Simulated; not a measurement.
**Trilayer ZrBr: surface electronic structure**

How far below the vacuum do the levels of trilayer ZrBr lie, and where along the normal do they sit?

Method: DFT, PBEsol, plane-wave PAW, default files, scalar-relativistic, in the first sound run; inputs show where later runs differ.

## (1) The starting structure

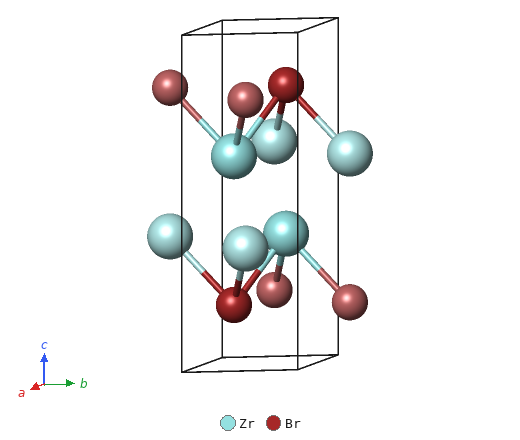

The starting structure, seen slightly off an axis (zirconium light teal, bromine red). Some periodic images of atoms are drawn too.

## (2) The crystal that the slab is cut from

The crystal itself, as given and without relaxation, is the reference for what the surface changes.

Input file input.yaml:

```yaml
crystal:
  lattice:
    - [3.4543871541, 0.0, 0.0]
    - [-1.7271935771, 2.99158703, 0.0]
    - [0.0, 0.0, 9.98886383]
  atoms:
    - { symbol: Zr, position: [0.3333333333, 0.6666666667, 0.3765173] }
    - { symbol: Zr, position: [0.6666666667, 0.3333333333, 0.6234827] }
    - { symbol: Br, position: [0.3333333333, 0.6666666667, 0.81741851] }
    - { symbol: Br, position: [0.6666666667, 0.3333333333, 0.18258149] }
kpoints:
  mp_grid: { grid: [12, 12, 4] }
scf:
  occupations: { method: fermi_dirac, width: 0.05 }
  n_extra_bands: 4
hamiltonian:
  xc: pbesol
  pseudopotentials: { kind: paw }
output:
  forces: true
  stress: true
```

Command:

```console
$ dft run input.yaml --threads 4 --pin off --max-ram 14336MiB --backend cpu --events-out ev --progress --plain --runs-dir out
```

Numbers of over 12 decimals in the logs are rounded to 6 here.

The log of the run:

```text
scf.n_extra_bands = 4 over 19 filled bands (N_el = 38.0): the run solves 23 bands
Engine: dft, aarch64-unknown-linux-gnu
Pseudopotentials: kind: paw
Pseudopotential: Zr, paw, valence charge 12, recommended cutoff 420 eV (normal), Zr.paw
Pseudopotential: Br, paw, valence charge 7, recommended cutoff 420 eV (normal), Br.paw
Functional definition: PBEsol
  exchange = pbesol_x
  correlation = pbesol_c
Crystal: 4 atoms, lattice volume = 103.226 Å³
Basis set: ecut = 420 eV, 2025 PW (Γ), exchange–correlation on 48×48×144 points (8 copies of the dense FFT grid, shifted against one another)
Bands: 23, of which v1, the nominal top of the filled ones, is band 19 counted from 1 (18 counted from 0)
Symmetry: 12 space group operations
Space group: P-3m1 (ITA 164), of the structure as read, at distance tolerance 4.7e-5 Å
k-points: 69 of 576
Non-local potential: Zr, projectors of the file, l = 0: 3, l = 1: 2, l = 2: 2, l = 3: 2
Non-local potential: Br, projectors of the file, l = 0: 2, l = 1: 2, l = 2: 2
PAW form: soft (Blöchl's): semilocal exchange-correlation on the pseudo side does not see the compensation charge
PAW frozen core: Zr, regenerated for the run's functional, and the local potential with it (the file was generated under x = pbe(κ = 0.804, μ = 0.219515), c = pbe(β = 0.066725))
PAW frozen core: Br, regenerated for the run's functional, and the local potential with it (the file was generated under x = pbe(κ = 0.804, μ = 0.219515), c = pbe(β = 0.066725))
PAW one-centre angular grid: Zr, 590 points (default); XC on 64 Gauss nodes
PAW one-centre angular grid: Br, 110 points (default); XC on 64 Gauss nodes
Initial density: superposition of atomic densities (neutral atoms: chi_scale 0, normalization atom), corrected by the library's trained network
Initial wavefunctions: pseudopotential atomic-orbital guess
Functional: x = pbesol(κ = 0.804, μ = 0.123457), c = pbesol(β = 0.046)
SCF iter   1: F=—  HF=-13734.149470 eV  |F-HF|=—  |Δ(HF+E_count)|=         —  Δρ=3.79e-3  dr2=2.54e-2  ethr=1.77e-3  ⟨swp⟩=6.2  Hψ=7896  notcnv=0
preconditioner: auto → LDOS  [metal: Δε(μ)=0.013 eV  Ē_g=7.419 eV  σ=0.050 eV  W_gap=0.06  n_scr=24 (ndim 8)  ℏωp=17.1 eV  f_vac=0.056  D(μ)=2.82/eV (n_scr^D=24)  β→1.0]
SCF iter   2: F=—  HF=-13734.153477 eV  |F-HF|=—  |Δ(HF+E_count)|=   4.01e-3  Δρ=1.86e-3  dr2=1.70e-2  ethr=6.68e-5  ⟨swp⟩=2.1  Hψ=3042  notcnv=0
SCF iter   3: F=—  HF=-13734.150728 eV  |F-HF|=—  |Δ(HF+E_count)|=   2.75e-3  Δρ=8.01e-4  dr2=3.33e-3  ethr=4.48e-5  ⟨swp⟩=2.0  Hψ=2376  notcnv=0
SCF iter   4: F=—  HF=-13734.150249 eV  |F-HF|=—  |Δ(HF+E_count)|=   4.80e-4  Δρ=2.40e-4  dr2=2.35e-4  ethr=8.75e-6  ⟨swp⟩=2.0  Hψ=2014  notcnv=0
SCF iter   5: F=—  HF=-13734.150222 eV  |F-HF|=—  |Δ(HF+E_count)|=   2.68e-5  Δρ=7.20e-5  dr2=1.02e-5  ethr=6.17e-7  ⟨swp⟩=2.0  Hψ=2178  notcnv=0
SCF iter   6: F=—  HF=-13734.150212 eV  |F-HF|=—  |Δ(HF+E_count)|=   9.27e-6  Δρ=1.63e-5  dr2=2.49e-7  ethr=2.69e-8  ⟨swp⟩=2.0  Hψ=2240  notcnv=0
SCF iter   7: F=-13734.150212 eV  HF=-13734.150212 eV  |F-HF|=4.06e-9  |Δ(HF+E_count)|=   3.38e-8  Δρ=3.45e-6  dr2=6.66e-9  ethr=2.63e-10  ⟨swp⟩=5.0  Hψ=6398  notcnv=0
SCF 1 converged in 7 iterations: F = -13734.150212 eV  dr2 = 6.66e-9
  greatest PAW one-centre occupation: 0.996 electrons in one spin orbital (limit 2), on the Zr atom at site 1 (counted from 0), in its partial waves of l = 0
SCF converged after 7 iterations
Free energy (F): -13734.150212 eV
Harris-Foulkes:  -13734.150212 eV  (|F-HF|=4.06e-9)
Internal energy: -13734.128505 eV  (E = F + TS)
E sigma→0 (E₀):  -13734.139358 eV
Entropy (-TS):   -0.021708 eV (-5.427 meV/atom)
Fermi energy:    9.357861 eV
--- Per-component energies (eV) ---
  E_band       = -296.293907
  E_kinetic    = 930.562796
  E_local      = -2755.503079  (includes V_loc(G=0)·N_el)
  E_nonlocal   = 304.520106
  E_hartree    = 999.086436
  E_xc         = -843.386188
  E_vxc        = -587.650695  (∫ρ·V_xc dr)
  E_paw        = -10205.907546  (= ΣΔE_a)
  E_vpaw       = -186.395597  (= ΣTr[D̂ρ^β])
  E_aug_tail   = 0.000047  (compensation charges beyond the density's cutoff)
  E_ewald      = -2164.017058
  E_core_change = 0.515982  (= ΣΔE_core)
  E_smearing   = -0.021708  (= −TS)
  E_closure    = -0.000000  (closes the sum)
  Σ components = -13734.150212   (vs F -13734.150212, Δ=0.00e0)
--- Forces (eV/Å), atoms counted from 1 ---
  atom   1  Zr     0.00000000     0.00000000    -0.14258494
  atom   2  Zr    -0.00000000     0.00000000     0.14258494
  atom   3  Br    -0.00000000     0.00000000    -0.28720363
  atom   4  Br    -0.00000000     0.00000000     0.28720363
  max |Σ_I F_I| component: 5.55e-17 eV/Å
--- Stress (GPa, compression-positive) ---
       -3.128310      -0.000000      -0.000000
       -0.000000      -3.128310      -0.000000
       -0.000000      -0.000000      -2.355517
  P = ⅓ Tr σ = -2.8707 GPa (-28.707 kbar)
```

Run time: 3.1 s. Hardware: 4 threads of Arm Neoverse V1, shared host; peak memory 0.47 GiB; 9.1 s of CPU time.

Reading the cycles: dr2 is the Hartree energy of the density residual (eV), the measure of convergence; HF is the Harris–Foulkes estimate of the energy, which meets the free energy F at convergence.

This step gave:

```
free energy             : -13734.1502 eV
energy at zero smearing : -13734.1394 eV
smearing term TS        : 0.02171 eV
Fermi energy            : 9.358 eV
symmetry operations     : 12
pressure                : -2.871 GPa
```

The largest force, 0.29 eV/Å, shows that the atoms would still move at this level, mesh and basis. At -2.9 GPa the cell is away from the equilibrium volume of this level: left free, it would shrink.

## (3) Relaxation

System of this step: ZrBr. The cell holds 12 atoms: 6 Br and 6 Zr. Cell: a = 3.454 Å, b = 3.454 Å, c = 41.319 Å, α = 90.0°, β = 90.0°, γ = 120.0°. It derives from ZrBr. How the cell was made: sheets cut from a layered crystal; 3 sheets. Regions: L1, 1 atom (1 Br); L2, 1 atom (1 Zr); L3, 1 atom (1 Zr); mid, 2 atoms (2 Zr); rest, 7 atoms (5 Br and 2 Zr). Vacuum lies along c.

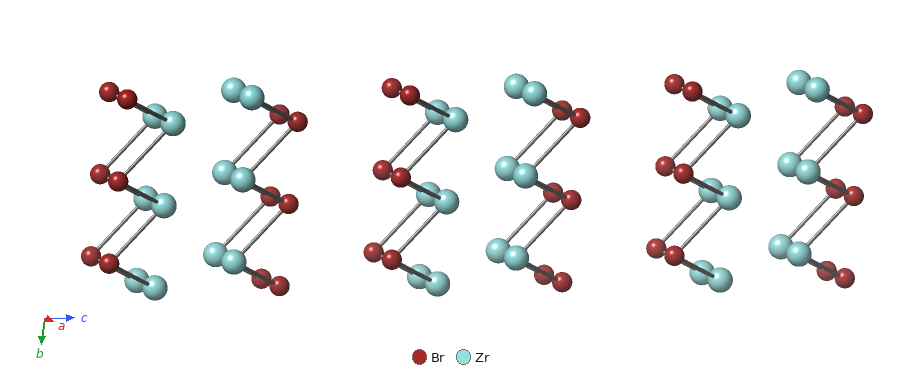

The cell of this step (bromine red, zirconium light teal). 2×3×1 cells are drawn.

Levels and vacuum steps follow bond lengths, so the atoms are relaxed first. A dispersion term is on, which sets the spacing of the sheets.

Input file input.yaml:

```yaml
crystal:
  lattice:
    - [3.454387154, 0.0, 0.0]
    - [-1.727193577, 2.99158703, 0.0]
    - [0.0, 0.0, 41.319028207]
  atoms:
    - { symbol: Br, position: [0.333333333, 0.666666667, 0.818485566] }
    - { symbol: Zr, position: [0.666666667, 0.333333333, 0.771601637] }
    - { symbol: Zr, position: [0.333333333, 0.666666667, 0.711897819] }
    - { symbol: Br, position: [0.666666667, 0.333333333, 0.66501389] }
    - { symbol: Br, position: [0.333333333, 0.666666667, 0.576735838] }
    - { symbol: Zr, position: [0.666666667, 0.333333333, 0.529851909] }
    - { symbol: Zr, position: [0.333333333, 0.666666667, 0.470148091] }
    - { symbol: Br, position: [0.666666667, 0.333333333, 0.423264162] }
    - { symbol: Br, position: [0.333333333, 0.666666667, 0.33498611] }
    - { symbol: Zr, position: [0.666666667, 0.333333333, 0.288102181] }
    - { symbol: Zr, position: [0.333333333, 0.666666667, 0.228398363] }
    - { symbol: Br, position: [0.666666667, 0.333333333, 0.181514434] }
kpoints:
  mp_grid: { grid: [12, 12, 1] }
scf:
  occupations: { method: fermi_dirac, width: 0.05 }
  n_extra_bands: 11
hamiltonian:
  xc: pbesol
  pseudopotentials: { kind: paw }
  dispersion: d3bj
output:
  forces: true
  write_potential: true
  volumetric_format: []
relax:
  f_tol: 0.03
  max_steps: 45
  cell: { fix: [c, alpha, beta] }
```

The log of the run:

```text
[...]
Crystal: 12 atoms, lattice volume = 426.995 Å³
Basis set: ecut = 420 eV, 8251 PW (Γ), exchange–correlation on 48×48×576 points (8 copies of the dense FFT grid, shifted against one another)
Bands: 68, of which v1, the nominal top of the filled ones, is band 57 counted from 1 (56 counted from 0)
Symmetry: 12 space group operations
[...]
k-points: 19 of 144
[...]
SCF iter   1: F=—  HF=-41206.520699 eV  |F-HF|=—  |Δ(HF+E_count)|=         —  Δρ=3.39e-3  dr2=2.38e-1  ethr=1.77e-3  ⟨swp⟩=8.2  Hψ=5837  notcnv=0  defer=4
[...]
SCF iter   8: F=-41206.519062 eV  HF=-41206.519062 eV  |F-HF|=3.78e-8  |Δ(HF+E_count)|=   1.88e-7  Δρ=2.41e-6  dr2=1.74e-8  ethr=8.77e-11  ⟨swp⟩=9.8  Hψ=10558  notcnv=0
SCF 1 converged in 8 iterations: F = -41206.519062 eV  dr2 = 1.74e-8
[...]
relax step   1: F+E_penalty+E_count = -41206.51906169 eV  Δ(F+E_penalty+E_count) = +0.000e0 eV  max|allowed force component| = 3.712e-1 eV/Å  Δτ_max = 0.0000 Å  P = -3.579 GPa  Ω = 426.995 Å³  fix = [c, alpha, beta]  reactions: c -3.041 GPa  (8 SCF iters, dr2 threshold 1.00e-7 eV, accepted)
Crystal: 12 atoms, lattice volume = 386.733 Å³
Basis set: ecut = 420 eV, 7711 PW (Γ), exchange–correlation on 48×48×576 points (8 copies of the dense FFT grid, shifted against one another)
[...]
iter 1 solved again at ethr=1.09e-3 eV; its pass at ethr=3.10e-3 eV (dr2=1.24e0 eV) is discarded
[...]
SCF iter   8: F=-41206.664728 eV  HF=-41206.664728 eV  |F-HF|=4.43e-8  |Δ(HF+E_count)|=   8.74e-7  Δρ=7.20e-6  dr2=2.37e-7  ethr=1.05e-9  ⟨swp⟩=12.0  Hψ=11288  notcnv=0
SCF 2 converged in 8 iterations: F = -41206.664728 eV  dr2 = 2.37e-7
[...]
relax step   2: F+E_penalty+E_count = -41206.66472802 eV  Δ(F+E_penalty+E_count) = -1.457e-1 eV  max|allowed force component| = 5.759e-1 eV/Å  Δτ_max = 0.0605 Å  P = +2.434 GPa  Ω = 386.733 Å³  energy of the carried Pulay correction = +3.484e-3 eV  fix = [c, alpha, beta]  reactions: c +1.125 GPa  (8 SCF iters, dr2 threshold 1.20e-6 eV, accepted)
Crystal: 12 atoms, lattice volume = 402.372 Å³
Basis set: ecut = 420 eV, 7951 PW (Γ), exchange–correlation on 48×48×576 points (8 copies of the dense FFT grid, shifted against one another)
[...]
SCF iter   7: F=-41206.905235 eV  HF=-41206.905235 eV  |F-HF|=1.28e-7  |Δ(HF+E_count)|=   2.54e-6  Δρ=1.34e-5  dr2=1.01e-6  ethr=1.05e-9  ⟨swp⟩=12.2  Hψ=11981  notcnv=0
SCF 3 converged in 7 iterations: F = -41206.905235 eV  dr2 = 1.01e-6
[...]
relax step   3: F+E_penalty+E_count = -41206.90523490 eV  Δ(F+E_penalty+E_count) = -2.405e-1 eV  max|allowed force component| = 1.028e-1 eV/Å  Δτ_max = 0.1940 Å  P = -0.711 GPa  Ω = 402.372 Å³  energy of the carried Pulay correction = +2.090e-3 eV  fix = [c, alpha, beta]  reactions: c -1.599 GPa  (7 SCF iters, dr2 threshold 1.20e-6 eV, accepted)
[...]
relax step   4: F+E_penalty+E_count = -41206.95881285 eV  Δ(F+E_penalty+E_count) = -5.358e-2 eV  max|allowed force component| = 6.225e-2 eV/Å  Δτ_max = 0.2000 Å  P = -0.486 GPa  Ω = 402.004 Å³  energy of the carried Pulay correction = +2.123e-3 eV  fix = [c, alpha, beta]  reactions: c -1.171 GPa  (8 SCF iters, dr2 threshold 6.61e-7 eV, accepted)
[...]
relax step   5: F+E_penalty+E_count = -41206.99315209 eV  Δ(F+E_penalty+E_count) = -3.434e-2 eV  max|allowed force component| = 2.985e-2 eV/Å  Δτ_max = 0.1949 Å  P = -0.182 GPa  Ω = 401.727 Å³  energy of the carried Pulay correction = +2.147e-3 eV  fix = [c, alpha, beta]  reactions: c -0.555 GPa  (9 SCF iters, dr2 threshold 2.42e-7 eV, accepted)
[...]
relax step   6: F+E_penalty+E_count = -41206.99819938 eV  Δ(F+E_penalty+E_count) = -5.047e-3 eV  max|allowed force component| = 2.789e-2 eV/Å  Δτ_max = 0.1748 Å  P = +0.059 GPa  Ω = 402.387 Å³  energy of the carried Pulay correction = +2.089e-3 eV  fix = [c, alpha, beta]  reactions: c +0.135 GPa  (11 SCF iters, accepted)
[...]
relax step   7: F+E_penalty+E_count = -41206.99991798 eV  Δ(F+E_penalty+E_count) = -1.719e-3 eV  max|allowed force component| = 1.794e-2 eV/Å  Δτ_max = 0.0612 Å  P = +0.012 GPa  Ω = 402.502 Å³  energy of the carried Pulay correction = +2.079e-3 eV  fix = [c, alpha, beta]  reactions: c +0.037 GPa  (10 SCF iters, accepted)
[...]
SCF iter   1: F=—  HF=-41206.997854 eV  |F-HF|=—  |Δ(HF+E_count)|=         —  Δρ=4.34e-5  dr2=9.80e-7  ethr=1.53e-6  ⟨swp⟩=4.2  Hψ=9744  notcnv=0
eigensolver tolerance schedule: the retry pair's looser diagonalisation over-reported the residual by 1778.64 of it (diagonalisation noise at 7.24 of the residual, at the tolerance the schedule requests for it); recorded, not acted on — ethr = c·dr2/N_el stays at c = 1.0e-1
[...]
SCF iter   2: F=—  HF=-41206.997841 eV  |F-HF|=—  |Δ(HF+E_count)|=   1.30e-5  Δρ=5.66e-6  dr2=2.57e-7  ethr=8.60e-10  ⟨swp⟩=3.9  Hψ=3696  notcnv=0
[...]
SCF iter   6: F=-41206.997841 eV  HF=-41206.997841 eV  |F-HF|=1.46e-11  |Δ(HF+E_count)|=  4.00e-10  Δρ=5.17e-8  dr2=5.41e-11  ethr=1.00e-12  ⟨swp⟩=9.7  Hψ=8743  notcnv=0
SCF 8 converged in 6 iterations: F = -41206.997841 eV  dr2 = 5.41e-11
relax step   8: F+E_penalty+E_count = -41206.99784053 eV  Δ(F+E_penalty+E_count) = +2.077e-3 eV  max|allowed force component| = 1.795e-2 eV/Å  Δτ_max = 0.0000 Å  P = +0.012 GPa  Ω = 402.502 Å³  fix = [c, alpha, beta]  reactions: c +0.038 GPa  stress off target by 1.30e-3 GPa on what of the cell is left free  SCF on the basis re-selected at this cell (its energy is not comparable with the rows above)  (6 SCF iters)
basis re-selected at this cell: Δ(F+E_penalty+E_count) = +2.077e-3 eV, ΔP = +0.000 GPa vs the last step (what re-selecting the basis moved, of the pressure what is left beyond the Pulay correction that the steps carried, after the strain that the cell walked since its last selection, with what the two solves' SCF thresholds leave and, on support functions, any second-order correction that the steps lacked; it is no m [...]
WARN: The output density's exchange-correlation potential varies sharply where the density is thin. Do not read a vacuum level from v_tot or v_xc, or from such a field of the output density. On a cell that repeats whose density bears no net charge and no dipole along the vacuum's axis use v_es (v_loc + v_h of the components); under efield.dipole_correction with no amplitude use v_es + v_field, which holds any externa [...]
SCF converged after 6 iterations
Free energy (F): -41206.997841 eV
[...]
Internal energy: -41206.935015 eV  (E = F + TS)
E sigma→0 (E₀):  -41206.966428 eV
Entropy (-TS):   -0.062825 eV (-5.235 meV/atom)
Fermi energy:    6.241485 eV
[...]
--- Forces (eV/Å), atoms counted from 1 ---
  atom   1  Br    -0.00000000     0.00000000     0.00696017
  atom   2  Zr     0.00000000     0.00000000     0.00186791
  atom   3  Zr     0.00000000    -0.00000000    -0.00089021
  atom   4  Br    -0.00000000    -0.00000000    -0.01581338
  atom   5  Br     0.00000000     0.00000000     0.01794936
  atom   6  Zr     0.00000000     0.00000000     0.00405323
  atom   7  Zr    -0.00000000    -0.00000000    -0.00405323
  atom   8  Br     0.00000000    -0.00000000    -0.01794936
  atom   9  Br     0.00000000     0.00000000     0.01581338
  atom  10  Zr     0.00000000     0.00000000     0.00089021
  atom  11  Zr    -0.00000000    -0.00000000    -0.00186791
  atom  12  Br    -0.00000000    -0.00000000    -0.00696017
  max |Σ_I F_I| component: 9.25e-18 eV/Å
--- Stress (GPa, compression-positive) ---
       -0.001297      -0.000000      -0.000000
       -0.000000      -0.001297       0.000000
       -0.000000       0.000000       0.038230
  P = ⅓ Tr σ = 0.0119 GPa (0.119 kbar)
--- Band table (eV; the first three rows and the last of 19) ---
  k-point 0: bands = [... 53 lower, 4.8748, 6.9079, 6.9129, 6.9308, 6.9473, 6.9473, 6.9538, 6.9538, ... 7 higher]
  k-point 1: bands = [... 53 lower, 4.9184, 6.7313, 6.7392, 6.7496, 6.7624, 6.7675, 6.7746, 6.9868, ... 7 higher]
  k-point 2: bands = [... 53 lower, 5.0338, 6.3030, 6.3320, 6.3496, 6.3711, 6.3771, 6.3875, 7.1662, ... 7 higher]
  k-point 18: bands = [... 53 lower, 5.5248, 5.5248, 5.5507, 5.5507, 6.8989, 6.9904, 7.1422, 7.1481, ... 7 higher]
--- Relaxed structure (7 steps of the walk, 7 accepted, 1 SCFs on fresh bases) ---
  F+E_penalty+E_count = -41206.99784053 eV   max|allowed force component| = 1.795e-2 eV/Å   (the final SCF, on the basis selected at the relaxed cell)
  cell:  # Å, volume = 402.5023 Å³
    - [3.353851, 0.0, 0]
    - [-1.676926, 2.904521, 0]
    - [0, 0, 41.319028207]
  atoms:
    - { symbol: Br, position: [0.333333, 0.666667, 0.801848] }
    - { symbol: Zr, position: [0.666667, 0.333333, 0.755343] }
    - { symbol: Zr, position: [0.333333, 0.666667, 0.695928] }
    - { symbol: Br, position: [0.666667, 0.333333, 0.649639] }
    - { symbol: Br, position: [0.333333, 0.666667, 0.575955] }
    - { symbol: Zr, position: [0.666667, 0.333333, 0.529674] }
    - { symbol: Zr, position: [0.333333, 0.666667, 0.470326] }
    - { symbol: Br, position: [0.666667, 0.333333, 0.424045] }
    - { symbol: Br, position: [0.333333, 0.666667, 0.350361] }
    - { symbol: Zr, position: [0.666667, 0.333333, 0.304072] }
    - { symbol: Zr, position: [0.333333, 0.666667, 0.244657] }
    - { symbol: Br, position: [0.666667, 0.333333, 0.198152] }
```

Wall time 79 s (4 threads); peak memory 1.3 GiB.

Step by step:

```
step  energy less that of the first step (eV)  largest force component (eV/Å)  pressure (GPa)  volume (Å³)
   1                                   0.0000                          0.3712           -3.58       426.99
   2                                  -0.1457                          0.5759            2.43       386.73
   3                                  -0.3862                          0.1028           -0.71       402.37
   4                                  -0.4398                          0.0622           -0.49       402.00
   5                                  -0.4741                          0.0299           -0.18       401.73
   6                                  -0.4791                          0.0279            0.06       402.39
   7                                  -0.4809                          0.0179            0.01       402.50
  8*                                  -0.4788                          0.0179            0.01       402.50
```

Relaxation steps marked * repeat the geometry before them on a plane-wave basis chosen anew for their cell, so energy and pressure can jump there.

Forces are held to the 12 operations that the run works with; a distortion that breaks them can't arise in this run.

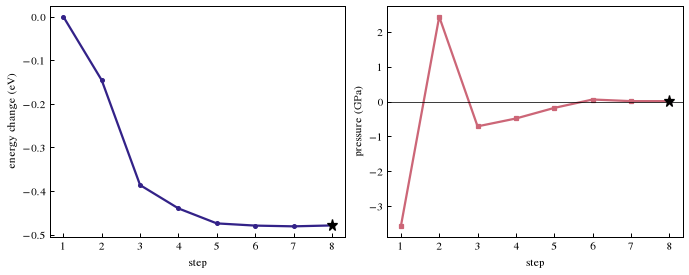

Energy and pressure along the relaxation. Stars mark steps on a basis chosen anew.

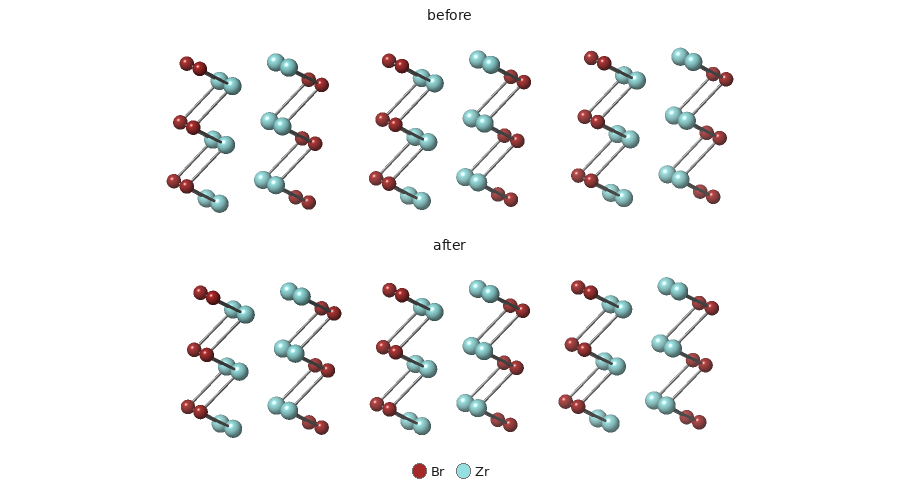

The structure before and after the relaxation, drawn at the same scale.

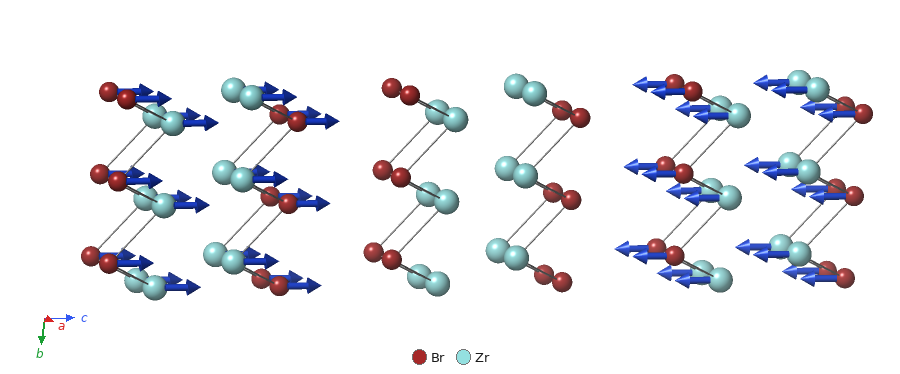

Displacements in the relaxation, exaggerated, measured against the changing cell; the longest in the cell stands for 0.69 Å. 2×3×1 cells are drawn.

```
cell as run  before  after  change
      a (Å)   3.454  3.354  -2.9 %
      b (Å)   3.454  3.354  -2.9 %
```

The atoms that moved most (Å, along periodic axes as changes of fractional coordinates times the final cell, across vacuum about the mean position):

```
atom     dx     dy      dz  length
 Br1  0.000  0.000  -0.687   0.687
Br12  0.000  0.000   0.687   0.687
Zr11  0.000  0.000   0.672   0.672
 Zr2  0.000  0.000  -0.672   0.672
 Zr3  0.000  0.000  -0.660   0.660
Zr10  0.000  0.000   0.660   0.660
 Br9  0.000  0.000   0.635   0.635
 Br4  0.000  0.000  -0.635   0.635
```

This step gave:

* free energy: -41206.9978 eV
* energy at zero smearing: -41206.9664 eV
* smearing term TS: 0.06283 eV
* Fermi energy: 6.241 eV
* pressure: 0.01188 GPa
* work function, upper face: 4.046 eV
* work function, lower face: 4.046 eV

Moves this large partly reflect the lattice, which isn't this functional's own: the parent crystal stands at -2.9 GPa.

[end of part 1 of 4]

[Logs are printed without paths, hosts, clocks, repeated set-up lines and the standing remarks that a program may print on its own settings, such as how far it seeks lower states.]

[Hosts, paths, dates, database ids (printed as entryN), source tags and the programs' standing remarks are cut or masked in the printed files.]

[Maps of the electrostatic potential energy from the program leave out the sawtooth potential of an applied field or a dipole correction, so their vacuum need not be flat; work functions include it.]
